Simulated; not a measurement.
# Relaxation around Ca on the Ga site in GaP

Ca on the Ga site in GaP, a crystal with space group F4̄3m: charge state −1, in a supercell of 54 atoms. The atoms were relaxed with r²SCAN.

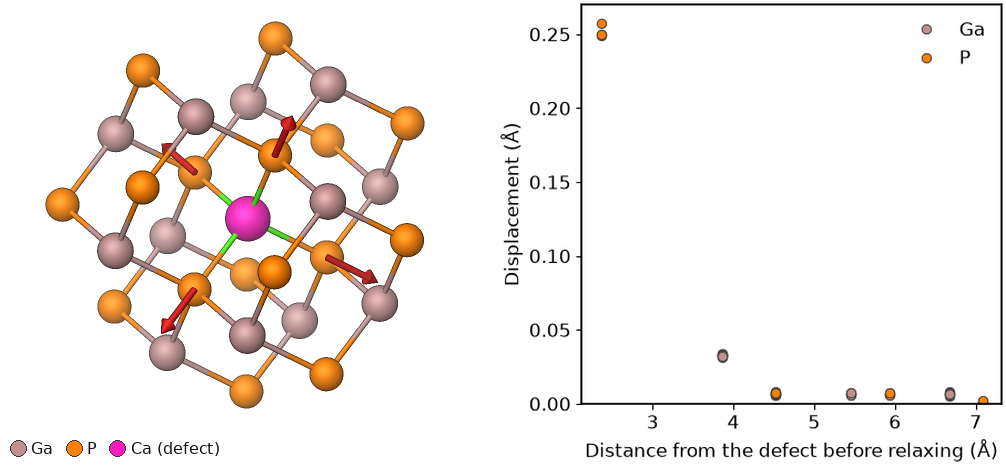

Left: the surroundings of the defect before relaxing, with arrows 6 times as long as the displacements. Right: how far each other atom moves.

The nearest neighbours of the Ca atom are four P. Their distance from it grows from 2.36 to 2.61 Å on average. The largest displacement of another atom is 0.26 Å; beyond 5.8 Å, half the shortest distance between a defect and its periodic image, no atom moves by more than 0.01 Å.

Measured cost: 8.2 min on 4 threads of Arm Neoverse V1, shared host (relaxation of atoms, r2SCAN, CaGa26P27, 54 atoms, charge -1, k-mesh 2×2×2, cutoff 500 eV).
